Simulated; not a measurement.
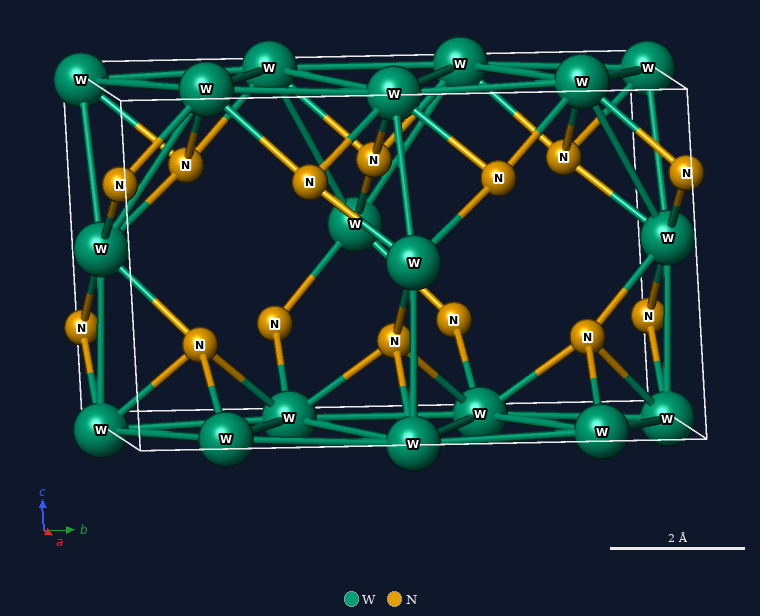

Fig. 1: The input geometry (ball-and-stick view of the cell 2 times as large as that of the calculation, set on its symmetry axes, seen slightly off an axis). An atom can appear more than once, as a periodic image.

## Geometry relaxation, with input and output: W2N3 (part 1 of 2)

W2N3 (10 atoms in the cell), computed with DFT LDA, scalar-relativistic, plane waves, PAW, no spin polarisation.

The structure derives from a Materials Project entry. It belongs to a series of runs on one base structure; here: relaxed functional: LDA.

**The input**
```yaml
crystal:
  lattice:
    - [2.5016804927, -4.3058397411, 0.0]
    - [2.5016804927, 4.3058397411, 0.0]
    - [-1.6846897359, 0.0, 5.0804825965]
  atoms:
    - { symbol: W, position: [0.00637629, 0.6693099, 0.0090724] }
    - { symbol: W, position: [0.3225142, 0.3225142, 0.98428515] }
    - { symbol: W, position: [0.6693099, 0.00637629, 0.0090724] }
    - { symbol: W, position: [0.508161, 0.508161, 0.52139123] }
    - { symbol: "N", position: [0.90618621, 0.90618621, 0.74986495] }
    - { symbol: "N", position: [0.25501403, 0.58801598, 0.74713123] }
    - { symbol: "N", position: [0.58801598, 0.25501403, 0.74713123] }
    - { symbol: "N", position: [0.41956254, 0.73587042, 0.25056135] }
    - { symbol: "N", position: [0.09632643, 0.09632643, 0.25292869] }
    - { symbol: "N", position: [0.73587042, 0.41956254, 0.25056135] }
basis:
  ecutwfc: 420
kpoints:
  mp_grid: { grid: [8, 8, 8] }
hamiltonian:
  xc: lda
scf:
  occupations: { method: gaussian, width: 0.1 }
output:
  forces: true
  stress: true
  eigenvalues: true
  write_density: true
  write_potential: true
  elf: true
  volumetric_format: npy
relax:
  adjacent_minimum: "off"
  f_tol: 0.01
  max_steps: 60
  cell: { stress_tol: 0.05 }
```

Run as:
```bash
dft run input.yaml --threads 2 --pin off --max-ram 5120MiB --backend cpu --events-out ev --progress --plain --runs-dir out
```

**Log**
```
Engine: dft, x86_64-unknown-linux-gnu
Pseudopotentials: kind: paw
Pseudopotential: W, paw, valence charge 14, recommended cutoff 420 eV (normal), W.paw
Pseudopotential: N, paw, valence charge 5, recommended cutoff 420 eV (normal), N.paw
Functional definition: SPW92
  exchange = slater_x
  correlation = pw_c
Crystal: 10 atoms, lattice volume = 109.452 Å³
Basis set: ecut = 420 eV, 2129 PW (Γ)
Bands: 53, of which v1, the nominal top of the filled ones, is band 43 counted from 1 (42 counted from 0)
Symmetry: 2 space group operations
Space group: Cm (ITA 8), of the structure as read, at distance tolerance 4.8e-5 Å
k-points: 150 of 512 (time reversal used)
Non-local potential: W, projectors of the file, l = 0: 3, l = 1: 2, l = 2: 2, l = 3: 1
Non-local potential: N, projectors of the file, l = 0: 2, l = 1: 2, l = 2: 1
PAW form: soft (Blöchl's): semilocal exchange-correlation on the pseudo side does not see the compensation charge
PAW frozen core: W, regenerated for the run's functional, and the local potential with it (the file was generated under x = pbe(κ = 0.804, μ = 0.2195149727645171), c = pbe(β = 0.06672455060314922))
PAW frozen core: N, regenerated for the run's functional, and the local potential with it (the file was generated under x = pbe(κ = 0.804, μ = 0.2195149727645171), c = pbe(β = 0.06672455060314922))
PAW one-centre angular grid: W, 590 points (default); XC on 64 Gauss nodes
PAW one-centre angular grid: N, 110 points (default); XC on 64 Gauss nodes
Initial density: superposition of atomic densities (neutral atoms: chi_scale 0, normalization atom), corrected by the library's trained network
Initial wavefunctions: pseudopotential atomic-orbital guess
Functional: x = slater, c = lda
SCF iter   1: F=—  HF=-42769.038243 eV  |F-HF|=—  |Δ(HF+E_count)|=         —  Δρ=2.30e-2  dr2=9.67e-1  ethr=1.77e-3  ⟨swp⟩=7.2  Hψ=32285  notcnv=0
preconditioner: auto → Resta (q_TF=auto, 2.621 Å⁻¹)  ε∞=8.6  [insulator: Δε(μ)=0.155 eV  Ē_g=9.490 eV  σ=0.100 eV  W_gap=0.68  n_scr=32 (ndim 8)  ℏωp=26.1 eV  f_vac=0.026  D(μ)=0.18/eV (n_scr^D=0)  ε∞_Penn≈8.6]
SCF iter   2: F=—  HF=-42768.874901 eV  |F-HF|=—  |Δ(HF+E_count)|=   1.63e-1  Δρ=7.29e-3  dr2=2.80e-2  ethr=1.12e-3  ⟨swp⟩=2.9  Hψ=13770  notcnv=0  defer=472
SCF iter   3: F=—  HF=-42768.870502 eV  |F-HF|=—  |Δ(HF+E_count)|=   4.40e-3  Δρ=3.71e-3  dr2=7.90e-3  ethr=3.26e-5  ⟨swp⟩=2.0  Hψ=11300  notcnv=0  defer=472
SCF iter   4: F=—  HF=-42768.869479 eV  |F-HF|=—  |Δ(HF+E_count)|=   1.02e-3  Δρ=1.65e-3  dr2=3.13e-3  ethr=9.19e-6  ⟨swp⟩=2.0  Hψ=10611  notcnv=0  defer=472
SCF iter   5: F=—  HF=-42768.868948 eV  |F-HF|=—  |Δ(HF+E_count)|=   5.31e-4  Δρ=2.80e-4  dr2=1.24e-4  ethr=3.64e-6  ⟨swp⟩=2.1  Hψ=10661  notcnv=0  defer=472
SCF iter   6: F=—  HF=-42768.868940 eV  |F-HF|=—  |Δ(HF+E_count)|=   8.19e-6  Δρ=1.24e-4  dr2=2.65e-5  ethr=1.44e-7  ⟨swp⟩=2.0  Hψ=11421  notcnv=0  defer=472
SCF iter   7: F=—  HF=-42768.868942 eV  |F-HF|=—  |Δ(HF+E_count)|=   2.18e-6  Δρ=4.42e-5  dr2=2.52e-6  ethr=3.08e-8  ⟨swp⟩=2.0  Hψ=10982  notcnv=0  defer=472
SCF iter   8: F=—  HF=-42768.868942 eV  |F-HF|=—  |Δ(HF+E_count)|=   1.90e-7  Δρ=2.00e-5  dr2=5.99e-7  ethr=2.93e-9  ⟨swp⟩=2.0  Hψ=11463  notcnv=0  defer=472
SCF iter   9: F=—  HF=-42768.868942 eV  |F-HF|=—  |Δ(HF+E_count)|=   2.39e-8  Δρ=9.19e-6  dr2=1.32e-7  ethr=6.97e-10  ⟨swp⟩=2.0  Hψ=11289  notcnv=0  defer=472
SCF iter  10: F=-42768.868942 eV  HF=-42768.868942 eV  |F-HF|=1.32e-9  |Δ(HF+E_count)|=   2.06e-8  Δρ=2.68e-6  dr2=6.87e-9  ethr=1.16e-10  ⟨swp⟩=17.1  Hψ=59244  notcnv=0
SCF 1 converged in 10 iterations: F = -42768.868942 eV  dr2 = 6.87e-9
  greatest PAW one-centre occupation: 1.000 electrons in one spin orbital (limit 2), on the W atom at site 3 (counted from 0), in its partial waves of l = 0
relax step   1: F+E_penalty+E_count = -42768.86894156 eV  Δ(F+E_penalty+E_count) = +0.000e0 eV  max|allowed force component| = 4.627e-1 eV/Å  Δτ_max = 0.0000 Å  P = -11.432 GPa  Ω = 109.452 Å³  (10 SCF iters, dr2 threshold 1.00e-7 eV, accepted)
Crystal: 10 atoms, lattice volume = 104.149 Å³
Basis set: ecut = 420 eV, 2029 PW (Γ)
Initial density: handed on by an earlier stage of this run
Initial wavefunctions: those handed on with the density
iter 1 solved again at ethr=1.29e-4 eV; its pass at ethr=3.10e-3 eV (dr2=1.11e-1 eV) is discarded
SCF iter   1: F=—  HF=-42769.021757 eV  |F-HF|=—  |Δ(HF+E_count)|=         —  Δρ=9.86e-3  dr2=1.10e-1  ethr=1.29e-4  ⟨swp⟩=1.1  Hψ=45829  notcnv=0
preconditioner: auto → Resta (q_TF=auto, 2.643 Å⁻¹)  ε∞=8.2  [insulator: Δε(μ)=0.166 eV  Ē_g=9.970 eV  σ=0.100 eV  W_gap=0.68  n_scr=32 (ndim 8)  ℏωp=26.7 eV  f_vac=0.015  D(μ)=0.17/eV (n_scr^D=0)  ε∞_Penn≈8.2]
SCF iter   2: F=—  HF=-42768.997822 eV  |F-HF|=—  |Δ(HF+E_count)|=   2.39e-2  Δρ=3.15e-3  dr2=1.61e-2  ethr=1.28e-4  ⟨swp⟩=2.0  Hψ=12337  notcnv=0
SCF iter   3: F=—  HF=-42768.994781 eV  |F-HF|=—  |Δ(HF+E_count)|=   3.04e-3  Δρ=1.76e-3  dr2=5.13e-3  ethr=1.87e-5  ⟨swp⟩=2.7  Hψ=11061  notcnv=0
SCF iter   4: F=—  HF=-42768.993280 eV  |F-HF|=—  |Δ(HF+E_count)|=   1.50e-3  Δρ=4.48e-4  dr2=4.96e-4  ethr=5.97e-6  ⟨swp⟩=2.0  Hψ=11067  notcnv=0
SCF iter   5: F=—  HF=-42768.993207 eV  |F-HF|=—  |Δ(HF+E_count)|=   7.32e-5  Δρ=2.55e-4  dr2=1.03e-4  ethr=5.77e-7  ⟨swp⟩=2.0  Hψ=11083  notcnv=0
SCF iter   6: F=—  HF=-42768.993194 eV  |F-HF|=—  |Δ(HF+E_count)|=   1.27e-5  Δρ=6.30e-5  dr2=4.81e-6  ethr=1.20e-7  ⟨swp⟩=2.0  Hψ=11841  notcnv=0
SCF iter   7: F=—  HF=-42768.993195 eV  |F-HF|=—  |Δ(HF+E_count)|=   1.00e-6  Δρ=4.92e-5  dr2=3.47e-6  ethr=1.16e-9  ⟨swp⟩=15.3  Hψ=72558  notcnv=0
SCF iter   8: F=-42768.993195 eV  HF=-42768.993195 eV  |F-HF|=7.20e-9  |Δ(HF+E_count)|=   5.29e-7  Δρ=7.54e-6  dr2=4.75e-8  ethr=1.16e-9  ⟨swp⟩=9.0  Hψ=62345  notcnv=0
SCF 2 converged in 8 iterations: F = -42768.993195 eV  dr2 = 4.75e-8
relax step   2: F+E_penalty+E_count = -42768.99319479 eV  Δ(F+E_penalty+E_count) = -1.243e-1 eV  max|allowed force component| = 2.447e-1 eV/Å  Δτ_max = 0.0246 Å  P = +4.765 GPa  Ω = 104.149 Å³  energy of the carried Pulay correction = +2.299e-2 eV  (8 SCF iters, dr2 threshold 1.00e-6 eV, accepted)
Crystal: 10 atoms, lattice volume = 105.886 Å³
Basis set: ecut = 420 eV, 2057 PW (Γ)
iter 1 solved again at ethr=1.79e-5 eV; its pass at ethr=3.10e-3 eV (dr2=1.54e-2 eV) is discarded
SCF iter   1: F=—  HF=-42769.020739 eV  |F-HF|=—  |Δ(HF+E_count)|=         —  Δρ=3.33e-3  dr2=1.66e-2  ethr=1.79e-5  ⟨swp⟩=2.0  Hψ=41459  notcnv=0
preconditioner: auto → Resta (q_TF=auto, 2.635 Å⁻¹)  ε∞=8.3  [insulator: Δε(μ)=0.128 eV  Ē_g=9.836 eV  σ=0.100 eV  W_gap=0.59  n_scr=32 (ndim 8)  ℏωp=26.5 eV  f_vac=0.022  D(μ)=0.24/eV (n_scr^D=0)  ε∞_Penn≈8.3]
SCF iter   2: F=—  HF=-42769.017915 eV  |F-HF|=—  |Δ(HF+E_count)|=   2.82e-3  Δρ=1.38e-3  dr2=1.98e-3  ethr=1.79e-5  ⟨swp⟩=2.0  Hψ=10774  notcnv=0
SCF iter   3: F=—  HF=-42769.017530 eV  |F-HF|=—  |Δ(HF+E_count)|=   3.85e-4  Δρ=7.76e-4  dr2=6.90e-4  ethr=2.30e-6  ⟨swp⟩=2.4  Hψ=12689  notcnv=0
SCF iter   4: F=—  HF=-42769.017344 eV  |F-HF|=—  |Δ(HF+E_count)|=   1.86e-4  Δρ=2.37e-4  dr2=1.00e-4  ethr=8.02e-7  ⟨swp⟩=2.0  Hψ=11825  notcnv=0
SCF iter   5: F=—  HF=-42769.017330 eV  |F-HF|=—  |Δ(HF+E_count)|=   1.35e-5  Δρ=9.15e-5  dr2=1.03e-5  ethr=1.16e-7  ⟨swp⟩=2.0  Hψ=10770  notcnv=0
SCF iter   6: F=-42769.017330 eV  HF=-42769.017330 eV  |F-HF|=1.61e-7  |Δ(HF+E_count)|=   1.25e-7  Δρ=2.17e-5  dr2=5.66e-7  ethr=1.16e-9  ⟨swp⟩=12.4  Hψ=73311  notcnv=0
SCF 3 converged in 6 iterations: F = -42769.017330 eV  dr2 = 5.66e-7
relax step   3: F+E_penalty+E_count = -42769.01733012 eV  Δ(F+E_penalty+E_count) = -2.414e-2 eV  max|allowed force component| = 4.772e-2 eV/Å  Δτ_max = 0.0148 Å  P = -0.116 GPa  Ω = 105.886 Å³  energy of the carried Pulay correction = +1.533e-2 eV  (6 SCF iters, dr2 threshold 1.00e-6 eV, accepted)
Crystal: 10 atoms, lattice volume = 105.871 Å³
iter 1 solved again at ethr=1.68e-6 eV; its pass at ethr=3.10e-3 eV (dr2=1.45e-3 eV) is discarded
SCF iter   1: F=—  HF=-42769.018747 eV  |F-HF|=—  |Δ(HF+E_count)|=         —  Δρ=6.34e-4  dr2=1.19e-3  ethr=1.68e-6  ⟨swp⟩=3.0  Hψ=37788  notcnv=0
preconditioner: auto → Resta (q_TF=auto, 2.635 Å⁻¹)  ε∞=8.3  [insulator: Δε(μ)=0.160 eV  Ē_g=9.842 eV  σ=0.100 eV  W_gap=0.66  n_scr=32 (ndim 8)  ℏωp=26.5 eV  f_vac=0.021  D(μ)=0.21/eV (n_scr^D=0)  ε∞_Penn≈8.3]
SCF iter   2: F=—  HF=-42769.018566 eV  |F-HF|=—  |Δ(HF+E_count)|=   1.81e-4  Δρ=2.58e-4  dr2=5.22e-5  ethr=1.38e-6  ⟨swp⟩=2.1  Hψ=10205  notcnv=0
SCF iter   3: F=—  HF=-42769.018551 eV  |F-HF|=—  |Δ(HF+E_count)|=   1.45e-5  Δρ=1.33e-4  dr2=1.76e-5  ethr=6.07e-8  ⟨swp⟩=2.1  Hψ=11201  notcnv=0
SCF iter   4: F=—  HF=-42769.018546 eV  |F-HF|=—  |Δ(HF+E_count)|=   5.20e-6  Δρ=3.90e-5  dr2=1.91e-6  ethr=2.05e-8  ⟨swp⟩=2.0  Hψ=11164  notcnv=0
SCF iter   5: F=-42769.018546 eV  HF=-42769.018546 eV  |F-HF|=2.92e-8  |Δ(HF+E_count)|=   3.25e-7  Δρ=1.15e-5  dr2=9.87e-8  ethr=1.16e-9  ⟨swp⟩=13.7  Hψ=68324  notcnv=0
SCF 4 converged in 5 iterations: F = -42769.018546 eV  dr2 = 9.87e-8
relax step   4: F+E_penalty+E_count = -42769.01854575 eV  Δ(F+E_penalty+E_count) = -1.216e-3 eV  max|allowed force component| = 2.042e-2 eV/Å  Δτ_max = 0.0016 Å  P = -0.105 GPa  Ω = 105.871 Å³  energy of the carried Pulay correction = +1.540e-2 eV  (5 SCF iters, dr2 threshold 1.00e-6 eV, accepted)
Crystal: 10 atoms, lattice volume = 105.849 Å³
Basis set: ecut = 420 eV, 2053 PW (Γ)
iter 1 solved again at ethr=2.64e-8 eV; its pass at ethr=3.10e-3 eV (dr2=2.27e-5 eV) is discarded
SCF iter   1: F=—  HF=-42769.018703 eV  |F-HF|=—  |Δ(HF+E_count)|=         —  Δρ=1.43e-4  dr2=2.12e-5  ethr=2.64e-8  ⟨swp⟩=2.8  Hψ=36940  notcnv=0
preconditioner: auto → Resta (q_TF=auto, 2.635 Å⁻¹)  ε∞=8.3  [insulator: Δε(μ)=0.155 eV  Ē_g=9.845 eV  σ=0.100 eV  W_gap=0.65  n_scr=32 (ndim 8)  ℏωp=26.5 eV  f_vac=0.021  D(μ)=0.22/eV (n_scr^D=0)  ε∞_Penn≈8.3]
SCF iter   2: F=—  HF=-42769.018698 eV  |F-HF|=—  |Δ(HF+E_count)|=   4.80e-6  Δρ=6.56e-5  dr2=3.52e-6  ethr=2.46e-8  ⟨swp⟩=2.0  Hψ=11091  notcnv=0
SCF iter   3: F=—  HF=-42769.018697 eV  |F-HF|=—  |Δ(HF+E_count)|=   1.00e-6  Δρ=2.85e-5  dr2=7.82e-7  ethr=4.09e-9  ⟨swp⟩=2.0  Hψ=10868  notcnv=0
SCF iter   4: F=-42769.018696 eV  HF=-42769.018696 eV  |F-HF|=4.11e-8  |Δ(HF+E_count)|=   2.43e-7  Δρ=6.94e-6  dr2=5.78e-8  ethr=1.67e-10  ⟨swp⟩=9.3  Hψ=62106  notcnv=0
SCF 5 converged in 4 iterations: F = -42769.018696 eV  dr2 = 5.78e-8
relax step   5: F+E_penalty+E_count = -42769.01869644 eV  Δ(F+E_penalty+E_count) = -1.507e-4 eV  max|allowed force component| = 5.233e-3 eV/Å  Δτ_max = 0.0007 Å  P = -0.005 GPa  Ω = 105.849 Å³  energy of the carried Pulay correction = +1.550e-2 eV  (4 SCF iters, dr2 threshold 1.44e-7 eV, accepted)
Initial wavefunctions: pseudopotential atomic-orbital guess (no wavefunctions were taken with the density)
iter 1 solved again at ethr=1.05e-7 eV; its pass at ethr=3.10e-3 eV (dr2=9.02e-5 eV) is discarded
SCF iter   1: F=—  HF=-42769.005257 eV  |F-HF|=—  |Δ(HF+E_count)|=         —  Δρ=2.29e-4  dr2=9.81e-6  ethr=1.05e-7  ⟨swp⟩=4.0  Hψ=54713  notcnv=0
preconditioner: auto → Resta (q_TF=auto, 2.635 Å⁻¹)  ε∞=8.3  [insulator: Δε(μ)=0.154 eV  Ē_g=9.844 eV  σ=0.100 eV  W_gap=0.65  n_scr=32 (ndim 8)  ℏωp=26.5 eV  f_vac=0.021  D(μ)=0.22/eV (n_scr^D=0)  ε∞_Penn≈8.3]
SCF iter   2: F=—  HF=-42769.005258 eV  |F-HF|=—  |Δ(HF+E_count)|=   9.01e-7  Δρ=1.15e-4  dr2=2.61e-6  ethr=1.14e-8  ⟨swp⟩=2.0  Hψ=11999  notcnv=0
SCF iter   3: F=—  HF=-42769.005258 eV  |F-HF|=—  |Δ(HF+E_count)|=   6.43e-7  Δρ=5.07e-5  dr2=3.37e-7  ethr=3.03e-9  ⟨swp⟩=2.3  Hψ=9880  notcnv=0
SCF iter   4: F=—  HF=-42769.005258 eV  |F-HF|=—  |Δ(HF+E_count)|=   1.53e-7  Δρ=2.51e-6  dr2=8.54e-9  ethr=3.91e-10  ⟨swp⟩=2.2  Hψ=11745  notcnv=0
SCF iter   5: F=—  HF=-42769.005258 eV  |F-HF|=—  |Δ(HF+E_count)|=   1.35e-9  Δρ=1.21e-6  dr2=2.20e-9  ethr=9.93e-12  ⟨swp⟩=2.0  Hψ=11688  notcnv=0
SCF iter   6: F=—  HF=-42769.005258 eV  |F-HF|=—  |Δ(HF+E_count)|=  3.86e-10  Δρ=3.38e-7  dr2=1.75e-10  ethr=2.56e-12  ⟨swp⟩=2.0  Hψ=11281  notcnv=0
SCF iter   7: F=-42769.005258 eV  HF=-42769.005258 eV  |F-HF|=5.09e-11  |Δ(HF+E_count)|=  1.46e-11  Δρ=2.07e-7  dr2=6.62e-11  ethr=1.00e-12  ⟨swp⟩=9.4  Hψ=44679  notcnv=0
SCF 6 converged in 7 iterations: F = -42769.005258 eV  dr2 = 6.62e-11
relax step   6: F+E_penalty+E_count = -42769.00525786 eV  Δ(F+E_penalty+E_count) = +1.344e-2 eV  max|allowed force component| = 4.980e-3 eV/Å  Δτ_max = 0.0000 Å  P = -0.195 GPa  Ω = 105.849 Å³  stress off target by 2.08e-1 GPa  SCF on the basis re-selected at this cell (its energy is not comparable with the rows above)  (7 SCF iters)
basis re-selected at this cell: Δ(F+E_penalty+E_count) = +1.344e-2 eV, ΔP = -0.190 GPa vs the last step (what re-selecting the basis moved, of the pressure what is left beyond the Pulay correction that the steps carried, after the strain that the cell walked since its last selection, with what the two solves' SCF thresholds leave and, on support functions, any second-order correction that the steps lacked; it is no measure of the basis error at this ecutwfc). This SCF's stress stands 2.08e-1 GPa from its target on what of the cell is left free (relax.cell.stress_tol is 5.00e-2 GPa) and its largest allowed force component is 4.98e-3 eV/Å (relax.f_tol is 1.00e-2 eV/Å): not within both, so this SCF does not close the relaxation
Crystal: 10 atoms, lattice volume = 105.784 Å³
iter 1 solved again at ethr=1.64e-8 eV; its pass at ethr=3.10e-3 eV (dr2=1.41e-5 eV) is discarded
SCF iter   1: F=—  HF=-42769.005584 eV  |F-HF|=—  |Δ(HF+E_count)|=         —  Δρ=1.14e-4  dr2=1.32e-5  ethr=1.64e-8  ⟨swp⟩=2.0  Hψ=36816  notcnv=0
preconditioner: auto → Resta (q_TF=auto, 2.636 Å⁻¹)  ε∞=8.3  [insulator: Δε(μ)=0.155 eV  Ē_g=9.849 eV  σ=0.100 eV  W_gap=0.65  n_scr=32 (ndim 8)  ℏωp=26.5 eV  f_vac=0.021  D(μ)=0.22/eV (n_scr^D=0)  ε∞_Penn≈8.3]
SCF iter   2: F=—  HF=-42769.005582 eV  |F-HF|=—  |Δ(HF+E_count)|=   2.89e-6  Δρ=4.05e-5  dr2=2.21e-6  ethr=1.54e-8  ⟨swp⟩=2.0  Hψ=11983  notcnv=0
SCF iter   3: F=—  HF=-42769.005581 eV  |F-HF|=—  |Δ(HF+E_count)|=   4.06e-7  Δρ=2.28e-5  dr2=7.17e-7  ethr=2.56e-9  ⟨swp⟩=2.6  Hψ=11056  notcnv=0
SCF iter   4: F=-42769.005581 eV  HF=-42769.005581 eV  |F-HF|=1.28e-8  |Δ(HF+E_count)|=   1.97e-7  Δρ=4.91e-6  dr2=3.92e-8  ethr=1.25e-10  ⟨swp⟩=8.7  Hψ=60707  notcnv=0
SCF 7 converged in 4 iterations: F = -42769.005581 eV  dr2 = 3.92e-8
relax step   7: F+E_penalty+E_count = -42769.00558097 eV  Δ(F+E_penalty+E_count) = -3.231e-4 eV  max|allowed force component| = 9.361e-4 eV/Å  Δτ_max = 0.0004 Å  P = -0.001 GPa  Ω = 105.784 Å³  energy of the carried Pulay correction = +2.830e-4 eV  (4 SCF iters, dr2 threshold 1.08e-7 eV, accepted)
iter 1 solved again at ethr=8.71e-8 eV; its pass at ethr=3.10e-3 eV (dr2=7.49e-5 eV) is discarded
SCF iter   1: F=—  HF=-42769.005297 eV  |F-HF|=—  |Δ(HF+E_count)|=         —  Δρ=6.99e-6  dr2=4.62e-8  ethr=8.71e-8  ⟨swp⟩=4.0  Hψ=54871  notcnv=0
SCF iter   2: F=—  HF=-42769.005301 eV  |F-HF|=—  |Δ(HF+E_count)|=   4.18e-6  Δρ=3.94e-6  dr2=1.85e-8  ethr=5.37e-11  ⟨swp⟩=3.8  Hψ=18680  notcnv=0
SCF iter   3: F=—  HF=-42769.005301 eV  |F-HF|=—  |Δ(HF+E_count)|=  1.46e-11  Δρ=2.24e-6  dr2=8.67e-9  ethr=2.15e-11  ⟨swp⟩=2.0  Hψ=10658  notcnv=0
SCF iter   4: F=—  HF=-42769.005301 eV  |F-HF|=—  |Δ(HF+E_count)|=  9.68e-10  Δρ=6.89e-7  dr2=4.62e-10  ethr=1.01e-11  ⟨swp⟩=2.0  Hψ=11761  notcnv=0
SCF iter   5: F=-42769.005301 eV  HF=-42769.005301 eV  |F-HF|=7.28e-11  |Δ(HF+E_count)|=  1.46e-11  Δρ=2.51e-7  dr2=9.20e-11  ethr=1.00e-12  ⟨swp⟩=10.2  Hψ=48482  notcnv=0
SCF 8 converged in 5 iterations: F = -42769.005301 eV  dr2 = 9.20e-11
relax step   8: F+E_penalty+E_count = -42769.00530119 eV  Δ(F+E_penalty+E_count) = +2.798e-4 eV  max|allowed force component| = 9.402e-4 eV/Å  Δτ_max = 0.0000 Å  P = -0.003 GPa  Ω = 105.784 Å³  stress off target by 6.16e-3 GPa  SCF on the basis re-selected at this cell (its energy is not comparable with the rows above)  (5 SCF iters)
```

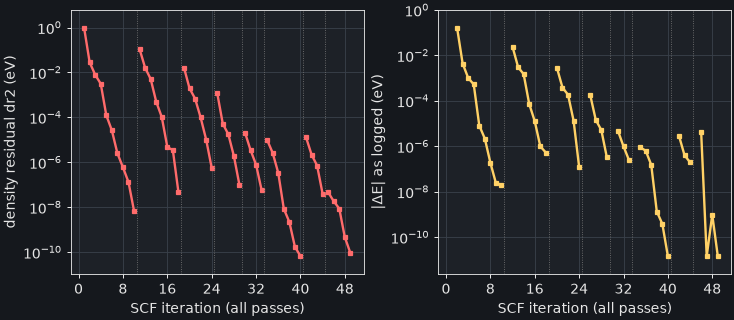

Fig. 2: Convergence of the self-consistent field: density residual dr2 and size of the energy change against the SCF iteration. The dotted lines part the SCF passes of the relaxation: geometry steps, rejected trials and re-solves on a re-selected basis. The 8 passes take 4 to 10 iterations each, 49 in all.

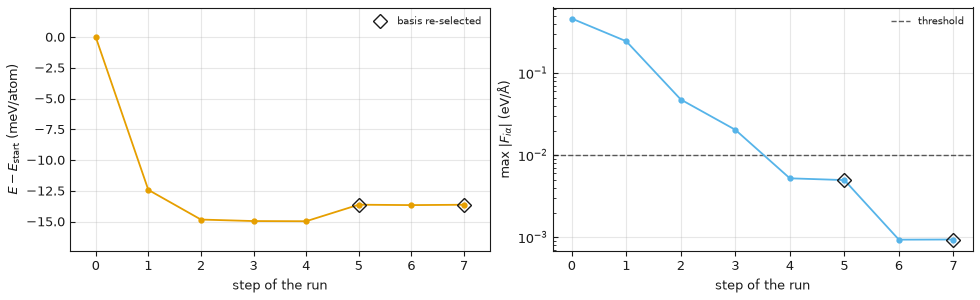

Fig. 3: Progress of the relaxation, step by step (the first geometry is step 0 here and step 1 in the log).

The LDA cell relaxation behind this (10 atoms in its input) needed 13 min of wall time on 2 threads of Intel Xeon at 2.5 GHz (Skylake/Cascade Lake), with a peak memory of 0.86 GiB. The host was shared, so the time is rough. The program was a development build.
